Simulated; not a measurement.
# Al₂O₃: energy over the lattice constants a and c, part 2 of 3

How does the energy of Al₂O₃ (P-6m2, No. 187; 5 atoms in the cell) change over two coordinates at once? A grid of runs gives the map.

DFT LDA+D3(BJ), scalar-relativistic, plane waves, PAW.

## Step 4: The relaxation

Contents of input.yaml:

```yaml
crystal:
  lattice:
    - [2.8220137058, 0.0, 0.0]
    - [-1.4110068529, 2.443935559, 0.0]
    - [0.0, 0.0, 6.9466119077]
  atoms:
    - { symbol: Al, position: [0.0, 0.0, 0.1963659612] }
    - { symbol: Al, position: [0.0, 0.0, 0.8036340388] }
    - { symbol: O, position: [0.3333333333, 0.6666666667, 0.2927412587] }
    - { symbol: O, position: [0.6666666667, 0.3333333333, 0.0] }
    - { symbol: O, position: [0.3333333333, 0.6666666667, 0.7072587413] }
basis:
  ecutwfc: 520.0
kpoints:
  mp_grid: { grid: [9, 9, 4] }
hamiltonian:
  xc: lda
  dispersion: d3bj
scf:
  occupations: { method: gaussian, width: 0.02 }
output:
  forces: true
  stress: true
  eigenvalues: true
  write_density: true
  write_potential: true
  elf: true
  volumetric_format: npy
relax:
  adjacent_minimum: "off"
  f_tol: 0.005
  max_steps: 80
  cell: { stress_tol: 0.05 }
```

Run with:

```console
dft run input.yaml --threads 1 --pin off --max-ram 2048MiB --backend cpu --events-out ev --progress --plain --runs-dir out
```

Output, shortened:

```text
Warning: the engine holds no damping parameters fitted to this dispersion correction and functional, so the run takes those fitted to pbe (hamiltonian.dispersion, under Limitations)
Warning: RAYON_NUM_THREADS=1 ignored (pool sized by the plan → 1); use --threads N
[...]
Pseudopotentials: kind: paw
Pseudopotential: Al, paw, valence charge 3, recommended cutoff 420 eV (normal), Al.paw
Pseudopotential: O, paw, valence charge 6, recommended cutoff 420 eV (normal), O.paw
Functional definition: SPW92
[...]
Crystal: 5 atoms, lattice volume = 47.910 Å³
[...]
  cell:  # Å, volume = 47.8487 Å³
    - [2.8216767552209445, 0.0, 0.0]
    - [-1.4108383776104723, 2.4436437512893834, 0.0]
    - [0.0, 0.0, 6.939446679101236]
  atoms:
    - { symbol: Al, position: [-1.4802973661453342e-17, -2.368475786026405e-17, 0.19659107393053285] }
    - { symbol: Al, position: [-1.4802973661453342e-17, -2.368475786026405e-17, 0.8034089260694673] }
    - { symbol: O, position: [0.3333333333333333, 0.6666666666666666, 0.2931479054154223] }
    - { symbol: O, position: [0.6666666666666667, 0.3333333333333333, 0.0] }
    - { symbol: O, position: [0.3333333333333333, 0.6666666666666666, 0.7068520945845777] }
```

Run time: 19 s. Hardware: 1 thread of Intel Xeon Platinum 8259CL at 2.50GHz (Skylake/Cascade Lake), shared host; peak memory 0.38 GiB.

Relaxation path:

| step | E - E(step 1) (eV/cell) | largest force component (eV/Å) | pressure (GPa) | volume (Å³) |
| --- | --- | --- | --- | --- |
| 1 | 0.0000 | 0.0150 | -0.01 | 47.91 |
| 2 | 0.0000 | 0.0094 | 0.00 | 47.81 |
| 3 | 0.0000 | 0.0047 | 0.00 | 47.85 |
| 4 | 0.0000 | 0.0047 | 0.00 | 47.85 |

Step 1 is the start. Step 4 repeats the geometry before it on a plane-wave basis chosen anew for that cell, so its energy need not be comparable with the rows above.

|  | before | after | change |
| --- | --- | --- | --- |
| a (Å) | 2.822 | 2.822 | 0.0 % |
| b (Å) | 2.822 | 2.822 | 0.0 % |
| c (Å) | 6.947 | 6.939 | -0.1 % |
| volume (Å³/atom) | 9.58 | 9.57 | -0.1 % |
| shortest distance (Å) | 1.761 | 1.762 | 0.0 % |
| space group (0.01 Å) | P-6m2 | P-6m2 | same |

Forces and stress were held to the start's 12 operations: a distortion of lower symmetry was not tested.

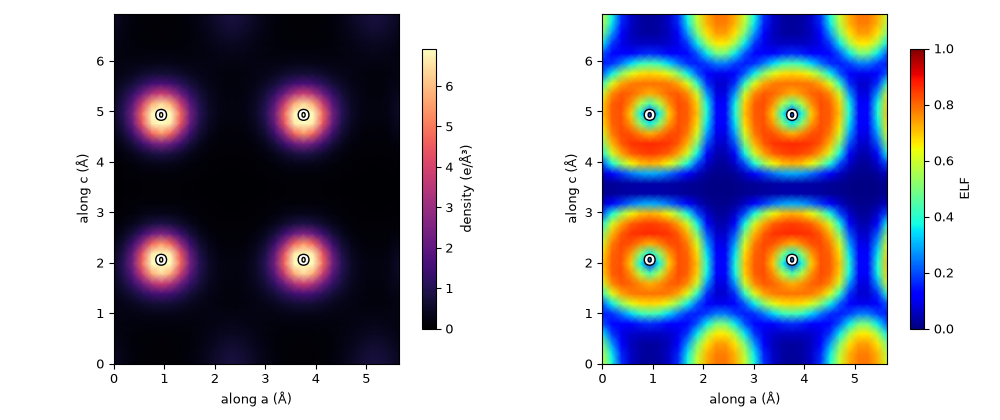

Density (left) and ELF (right) in a lattice plane of the grid's cell (edges 2.82 and 6.94 Å, at 0.667 of the third edge), which holds O. Only atoms in the plane are labelled; the density scale stops at 6.93 e/Å³. Both are smooth fields of the valence electrons: close to the nuclei they are not physical.

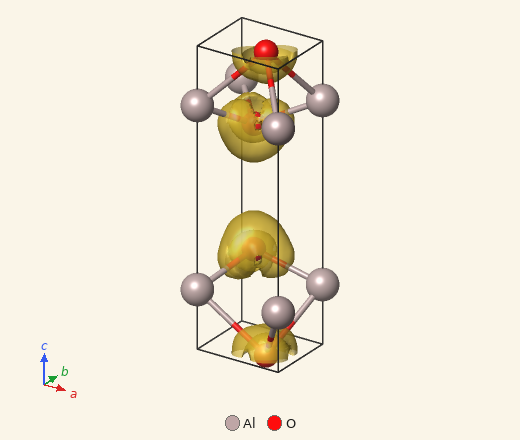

Surface of ELF = 0.80, drawn in one cell.

Outside the cores ELF peaks at 0.87 on the O–Al line, 0.7 Å from O; 0.86 beside O, off the lines to its neighbours, 0.5 Å from O; 0.84 in the shell around O, 0.7 Å from O.

## Step 5: Reference cell

Contents of input.yaml:

```yaml
crystal:
  lattice:
    - [2.8216767552, 0.0, 0.0]
    - [-1.4108383776, 2.4436437513, 0.0]
    - [0.0, 0.0, 6.9394466791]
  atoms:
    - { symbol: Al, position: [0.0, 0.0, 0.1965910739] }
    - { symbol: Al, position: [0.0, 0.0, 0.8034089261] }
    - { symbol: O, position: [0.3333333333, 0.6666666667, 0.2931479054] }
    - { symbol: O, position: [0.6666666667, 0.3333333333, 0.0] }
    - { symbol: O, position: [0.3333333333, 0.6666666667, 0.7068520946] }
basis:
  ecutwfc: 520.0
kpoints:
  mp_grid: { grid: [9, 9, 4] }
hamiltonian:
  xc: lda
  dispersion: d3bj
scf:
  occupations: { method: gaussian, width: 0.05 }
output:
  forces: true
  stress: true
  eigenvalues: true
```

Run with:

```console
dft run input.yaml --threads 1 --pin off --max-ram 2048MiB --backend cpu --events-out ev --progress --plain --runs-dir out
```

Output, shortened:

```text
[...]
SCF converged after 7 iterations
Free energy (F): -2699.631719 eV
[...]
E sigma→0 (E₀):  -2699.631719 eV
Fermi energy:    8.272944 eV
[...]
--- Forces (eV/Å), atoms counted from 1 ---
  atom   1  Al     0.00000000     0.00000000    -0.00467814
  atom   2  Al     0.00000000     0.00000000     0.00467814
  atom   3  O     -0.00000000    -0.00000000     0.00301577
[...]
--- Stress (GPa, compression-positive) ---
       -0.000461       0.000000      -0.000000
        0.000000      -0.000461       0.000000
       -0.000000       0.000000       0.000327
  P = ⅓ Tr σ = -0.0002 GPa (-0.002 kbar)
--- Band table (eV; the first three rows and the last of 36) ---
  k-point 0: bands = ["-13.4564", "-12.0666", "-10.9282", "0.3759", "2.7754", "3.9381", "3.9381", "4.3303", "4.3303", "4.8950", "4.8950", "5.7696", "10.6721", "13.4477", "14.7142", "18.1359"]
[...]
```

Wall time 4.7 s (1 thread of Intel Xeon Platinum 8259CL at 2.50GHz (Skylake/Cascade Lake), shared host); peak memory 0.38 GiB.

## Step 6: Plan of the scan

The energy is mapped over the lattice constants a and c of the conventional cell.

First coordinate, lattice constant a (and b): 9 values from 2.737 to 2.906 Å. Second coordinate, lattice constant c: 9 values from 6.315 to 7.564 Å.

Nothing else is relaxed (fractional coordinates fixed). Energies count from the relaxed crystal. Points are written as (first, second).

Below, 8 of the grid's runs; all are launched alike.

## Step 7: The run at (2.779 Å, 6.939 Å)

Edit input.yaml of step 5 so:

```diff
@@ -2,4 +2,4 @@
   lattice:
-    - [2.8216767552, 0.0, 0.0]
-    - [-1.4108383776, 2.4436437513, 0.0]
+    - [2.7794, 0.0, 0.0]
+    - [-1.3897, 2.4070310073, 0.0]
     - [0.0, 0.0, 6.9394466791]
@@ -24 +24,5 @@
   eigenvalues: true
+  write_density: true
+  write_potential: true
+  elf: true
+  volumetric_format: npy
```

Run with:

```console
dft run input.yaml --threads 1 --pin off --max-ram 2048MiB --backend cpu --events-out ev --progress --plain --runs-dir out
```

Output, shortened:

```text
Warning: the engine holds no damping parameters fitted to this dispersion correction and functional, so the run takes those fitted to pbe (hamiltonian.dispersion, under Limitations)
Warning: RAYON_NUM_THREADS=1 ignored (pool sized by the plan → 1); use --threads N
[...]
[... 4 set-up lines as earlier in the session ...]
[...]
Crystal: 5 atoms, lattice volume = 46.426 Å³
[...]
  atom   3  O      0.00000000     0.00000000     0.40899538
  atom   4  O     -0.00000000    -0.00000000    -0.00000000
  atom   5  O      0.00000000     0.00000000    -0.40899538
[...]
--- Stress (GPa, compression-positive) ---
       10.952098       0.000000      -0.000000
        0.000000      10.952098       0.000000
       -0.000000       0.000000       1.953876
  P = ⅓ Tr σ = 7.9527 GPa (79.527 kbar)
--- Band table (eV; the first three rows and the last of 36) ---
  k-point 0: bands = ["-13.3712", "-11.9649", "-10.7699", "0.4863", "2.9693", "4.2641", "4.2641", "4.6426", "4.6426", "5.2606", "5.2606", "6.0051", "11.3870", "14.1029", "15.4555", "18.5854", "20.4733"]
[...]
```

It took 5.5 s on 1 thread of Intel Xeon Platinum 8259CL at 2.50GHz (Skylake/Cascade Lake), shared host; peak memory 0.39 GiB.

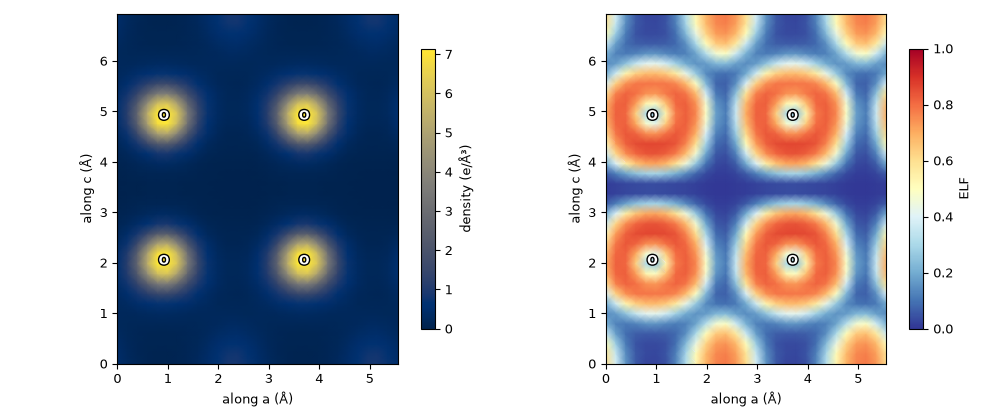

Density (left) and ELF (right) in a lattice plane of the grid's cell (edges 2.78 and 6.94 Å, at 0.667 of the third edge), which holds O. Only atoms in the plane are labelled. Both are smooth fields of the valence electrons: close to the nuclei they are not physical.

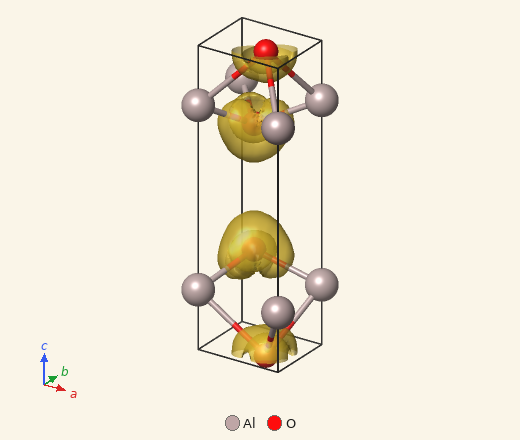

Surface of ELF = 0.80, drawn in one cell.

Outside the cores ELF peaks at 0.86 beside O, off the lines to its neighbours, 0.6 Å from O; 0.86 in the shell around O, 0.6 Å from O.

Energy on the map's scale: 9 meV/atom.

## Step 8: Grid point (2.737 Å, 6.471 Å)

Edit input.yaml of step 7 so:

```diff
@@ -2,5 +2,5 @@
   lattice:
-    - [2.7794, 0.0, 0.0]
-    - [-1.3897, 2.4070310073, 0.0]
-    - [0.0, 0.0, 6.9394466791]
+    - [2.737, 0.0, 0.0]
+    - [-1.3685, 2.3703115302, 0.0]
+    - [0.0, 0.0, 6.471]
   atoms:
@@ -24,5 +24 @@
   eigenvalues: true
-  write_density: true
-  write_potential: true
-  elf: true
-  volumetric_format: npy
```

Run with:

```console
dft run input.yaml --threads 1 --pin off --max-ram 2048MiB --backend cpu --events-out ev --progress --plain --runs-dir out
```

Output, shortened:

```text
[...]
SCF converged after 7 iterations
Free energy (F): -2699.085543 eV
[...]
E sigma→0 (E₀):  -2699.085543 eV
Fermi energy:    10.486747 eV
[...]
--- Forces (eV/Å), atoms counted from 1 ---
  atom   1  Al    -0.00000000     0.00000000     0.19465273
  atom   2  Al    -0.00000000     0.00000000    -0.19465273
  atom   3  O      0.00000000     0.00000000     1.86154966
[...]
--- Stress (GPa, compression-positive) ---
       32.249610       0.000000      -0.000000
        0.000000      32.249610       0.000000
       -0.000000       0.000000      33.936934
  P = ⅓ Tr σ = 32.8121 GPa (328.121 kbar)
--- Band table (eV; the first three rows and the last of 36) ---
  k-point 0: bands = ["-12.9458", "-10.8646", "-9.5992", "1.6875", "4.1373", "5.0710", "5.0710", "5.8993", "5.8993", "6.3287", "6.3287", "7.6071", "13.2365", "15.7015", "17.9481", "20.9509"]
[...]
```

Run time: 4 s. Hardware: 1 thread of Intel Xeon Platinum 8259CL at 2.50GHz (Skylake/Cascade Lake), shared host; peak memory 0.37 GiB.

That is 109 meV/atom from the zero.

## Step 9: Point (2.779 Å, 7.096 Å)

Edit input.yaml of step 8 so:

```diff
@@ -2,5 +2,5 @@
   lattice:
-    - [2.737, 0.0, 0.0]
-    - [-1.3685, 2.3703115302, 0.0]
-    - [0.0, 0.0, 6.471]
+    - [2.7794, 0.0, 0.0]
+    - [-1.3897, 2.4070310073, 0.0]
+    - [0.0, 0.0, 7.0956]
   atoms:
```

Run with:

```console
dft run input.yaml --threads 1 --pin off --max-ram 2048MiB --backend cpu --events-out ev --progress --plain --runs-dir out
```

Output, shortened:

```text
[...]
SCF converged after 7 iterations
Free energy (F): -2699.572091 eV
[...]
E sigma→0 (E₀):  -2699.572091 eV
Fermi energy:    8.377550 eV
[...]
--- Forces (eV/Å), atoms counted from 1 ---
  atom   1  Al     0.00000000    -0.00000000    -0.62439891
  atom   2  Al     0.00000000    -0.00000000     0.62439891
  atom   3  O     -0.00000000     0.00000000     0.10536438
[...]
--- Stress (GPa, compression-positive) ---
        9.303472       0.000000       0.000000
        0.000000       9.303472       0.000000
        0.000000       0.000000      -5.588759
  P = ⅓ Tr σ = 4.3394 GPa (43.394 kbar)
--- Band table (eV; the first three rows and the last of 36) ---
  k-point 0: bands = ["-13.4736", "-12.2635", "-11.0506", "0.1771", "2.6651", "4.0894", "4.0894", "4.3655", "4.3655", "5.1100", "5.1100", "5.6020", "11.0155", "13.8520", "14.9324", "18.0307"]
[...]
```

Run time: 3.9 s. Hardware: 1 thread of Intel Xeon Platinum 8259CL at 2.50GHz (Skylake/Cascade Lake), shared host; peak memory 0.38 GiB.

Energy on the map's scale: 12 meV/atom.

## Step 10: Point (2.800 Å, 6.939 Å)

Edit input.yaml of step 9 so:

```diff
@@ -2,5 +2,5 @@
   lattice:
-    - [2.7794, 0.0, 0.0]
-    - [-1.3897, 2.4070310073, 0.0]
-    - [0.0, 0.0, 7.0956]
+    - [2.8005, 0.0, 0.0]
+    - [-1.40025, 2.4253041433, 0.0]
+    - [0.0, 0.0, 6.9394466791]
   atoms:
@@ -24 +24,5 @@
   eigenvalues: true
+  write_density: true
+  write_potential: true
+  elf: true
+  volumetric_format: npy
```

Run with:

```console
dft run input.yaml --threads 1 --pin off --max-ram 2048MiB --backend cpu --events-out ev --progress --plain --runs-dir out
```

Output, shortened:

```text
Warning: the engine holds no damping parameters fitted to this dispersion correction and functional, so the run takes those fitted to pbe (hamiltonian.dispersion, under Limitations)
Warning: RAYON_NUM_THREADS=1 ignored (pool sized by the plan → 1); use --threads N
[...]
[... 4 set-up lines as earlier in the session ...]
[...]
Crystal: 5 atoms, lattice volume = 47.133 Å³
[...]
  atom   3  O      0.00000000     0.00000000     0.19940550
  atom   4  O      0.00000000     0.00000000     0.00000000
  atom   5  O      0.00000000     0.00000000    -0.19940550
[...]
--- Stress (GPa, compression-positive) ---
        5.294412       0.000000       0.000000
        0.000000       5.294412       0.000000
        0.000000       0.000000       0.931678
  P = ⅓ Tr σ = 3.8402 GPa (38.402 kbar)
--- Band table (eV; the first three rows and the last of 36) ---
  k-point 0: bands = ["-13.4144", "-12.0162", "-10.8495", "0.4305", "2.8720", "4.0991", "4.0991", "4.4846", "4.4846", "5.0754", "5.0754", "5.8867", "11.0266", "13.7722", "15.0816", "18.3589", "20.1898"]
[...]
```

Run time: 5.1 s. Hardware: 1 thread of Intel Xeon Platinum 8259CL at 2.50GHz (Skylake/Cascade Lake), shared host; peak memory 0.36 GiB.

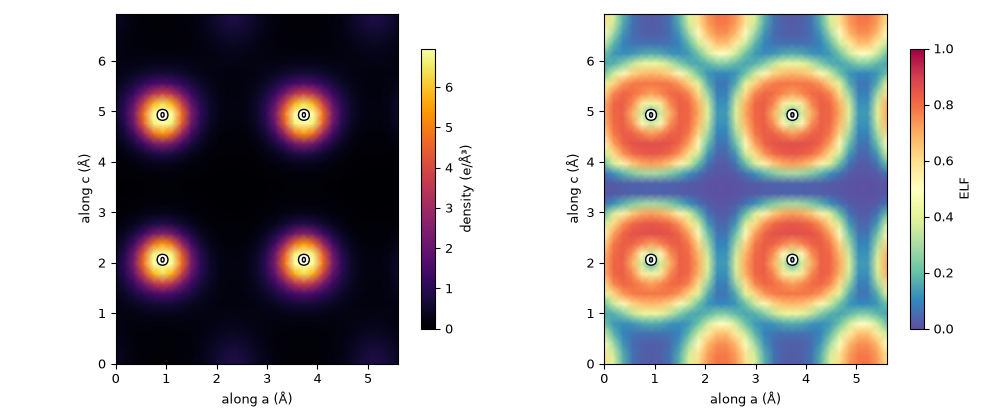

Density (left) and ELF (right) in a lattice plane of the grid's cell (edges 2.80 and 6.94 Å, at 0.667 of the third edge), which holds O. Only atoms in the plane are labelled; the density scale stops at 6.96 e/Å³. Both are smooth fields of the valence electrons: close to the nuclei they are not physical.

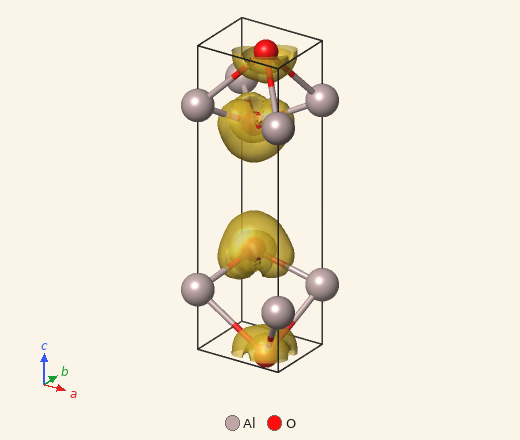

Surface of ELF = 0.80, drawn in one cell.

Maxima of ELF outside the ion cores: 0.87 on the O–Al line, 0.7 Å from O; 0.86 beside O, off the lines to its neighbours, 0.6 Å from O; 0.84 in the shell around O, 0.6 Å from O.

Energy on the map's scale: 2.3 meV/atom.

## Step 11: Point (2.822 Å, 7.096 Å)

Edit input.yaml of step 10 so:

```diff
@@ -2,5 +2,5 @@
   lattice:
-    - [2.8005, 0.0, 0.0]
-    - [-1.40025, 2.4253041433, 0.0]
-    - [0.0, 0.0, 6.9394466791]
+    - [2.8216767552, 0.0, 0.0]
+    - [-1.4108383776, 2.4436437513, 0.0]
+    - [0.0, 0.0, 7.0956]
   atoms:
@@ -24,5 +24 @@
   eigenvalues: true
-  write_density: true
-  write_potential: true
-  elf: true
-  volumetric_format: npy
```

Run with:

```console
dft run input.yaml --threads 1 --pin off --max-ram 2048MiB --backend cpu --events-out ev --progress --plain --runs-dir out
```

Output, shortened:

```text
[...]
SCF converged after 7 iterations
Free energy (F): -2699.607632 eV
[...]
E sigma→0 (E₀):  -2699.607632 eV
Fermi energy:    7.906196 eV
[...]
--- Forces (eV/Å), atoms counted from 1 ---
  atom   1  Al     0.00000000    -0.00000000    -0.24973264
  atom   2  Al     0.00000000    -0.00000000     0.24973264
  atom   3  O     -0.00000000     0.00000000    -0.27978126
[...]
--- Stress (GPa, compression-positive) ---
       -1.203876       0.000000       0.000000
        0.000000      -1.203876       0.000000
        0.000000       0.000000      -7.053081
  P = ⅓ Tr σ = -3.1536 GPa (-31.536 kbar)
--- Band table (eV; the first three rows and the last of 36) ---
  k-point 0: bands = ["-13.5578", "-12.3596", "-11.2042", "0.0714", "2.4802", "3.7705", "3.7705", "4.0577", "4.0577", "4.7407", "4.7407", "5.3772", "10.3237", "13.2012", "14.2058", "17.5943"]
[...]
```

Run time: 3.7 s. Hardware: 1 thread of Intel Xeon Platinum 8259CL at 2.50GHz (Skylake/Cascade Lake), shared host; peak memory 0.39 GiB.

That is 4.8 meV/atom from the zero.

## Step 12: Point (2.800 Å, 6.627 Å)

Edit input.yaml of step 11 so:

```diff
@@ -2,5 +2,5 @@
   lattice:
-    - [2.8216767552, 0.0, 0.0]
-    - [-1.4108383776, 2.4436437513, 0.0]
-    - [0.0, 0.0, 7.0956]
+    - [2.8005, 0.0, 0.0]
+    - [-1.40025, 2.4253041433, 0.0]
+    - [0.0, 0.0, 6.6272]
   atoms:
```

Run with:

```console
dft run input.yaml --threads 1 --pin off --max-ram 2048MiB --backend cpu --events-out ev --progress --plain --runs-dir out
```

Output, shortened:

```text
Warning: the engine holds no damping parameters fitted to this dispersion correction and functional, so the run takes those fitted to pbe (hamiltonian.dispersion, under Limitations)
Warning: RAYON_NUM_THREADS=1 ignored (pool sized by the plan → 1); use --threads N
[...]
[... 4 set-up lines as earlier in the session ...]
[...]
Crystal: 5 atoms, lattice volume = 45.012 Å³
[...]
  atom   3  O     -0.00000000    -0.00000000     0.78724482
  atom   4  O      0.00000000     0.00000000    -0.00000000
  atom   5  O      0.00000000    -0.00000000    -0.78724482
[...]
--- Stress (GPa, compression-positive) ---
        9.008264       0.000000      -0.000000
        0.000000       9.008264       0.000000
       -0.000000       0.000000      17.868866
  P = ⅓ Tr σ = 11.9618 GPa (119.618 kbar)
--- Band table (eV; the first three rows and the last of 36) ---
  k-point 0: bands = ["-13.2003", "-11.3867", "-10.2219", "1.1107", "3.4826", "4.3980", "4.3980", "5.0719", "5.0719", "5.4956", "5.4956", "6.7363", "11.7149", "14.3317", "16.1643", "19.5441"]
[...]
```

Run time: 3.4 s. Hardware: 1 thread of Intel Xeon Platinum 8259CL at 2.50GHz (Skylake/Cascade Lake), shared host; peak memory 0.38 GiB.

On the map this point reads 26 meV/atom.

## Step 13: Grid point (2.779 Å, 6.471 Å)

Edit input.yaml of step 12 so:

```diff
@@ -2,5 +2,5 @@
   lattice:
-    - [2.8005, 0.0, 0.0]
-    - [-1.40025, 2.4253041433, 0.0]
-    - [0.0, 0.0, 6.6272]
+    - [2.7794, 0.0, 0.0]
+    - [-1.3897, 2.4070310073, 0.0]
+    - [0.0, 0.0, 6.471]
   atoms:
```

Run with:

```console
dft run input.yaml --threads 1 --pin off --max-ram 2048MiB --backend cpu --events-out ev --progress --plain --runs-dir out
```

Output, shortened:

```text
[...]
SCF converged after 7 iterations
Free energy (F): -2699.288965 eV
[...]
E sigma→0 (E₀):  -2699.288965 eV
Fermi energy:    9.935302 eV
[...]
--- Forces (eV/Å), atoms counted from 1 ---
  atom   1  Al    -0.00000000    -0.00000000     0.61568933
  atom   2  Al    -0.00000000    -0.00000000    -0.61568933
  atom   3  O      0.00000000     0.00000000     1.32105160
[...]
--- Stress (GPa, compression-positive) ---
       17.847270       0.000000       0.000000
        0.000000      17.847270       0.000000
        0.000000       0.000000      29.648860
  P = ⅓ Tr σ = 21.7811 GPa (217.811 kbar)
--- Band table (eV; the first three rows and the last of 36) ---
  k-point 0: bands = ["-13.0384", "-10.9905", "-9.7843", "1.5533", "3.9068", "4.7087", "4.7087", "5.5520", "5.5520", "5.9415", "5.9415", "7.3269", "12.4336", "14.9882", "17.1307", "20.4321"]
[...]
```

It took 3.5 s on 1 thread of Intel Xeon Platinum 8259CL at 2.50GHz (Skylake/Cascade Lake), shared host; peak memory 0.38 GiB.

That is 69 meV/atom from the zero.

[end of part 2 of 3]
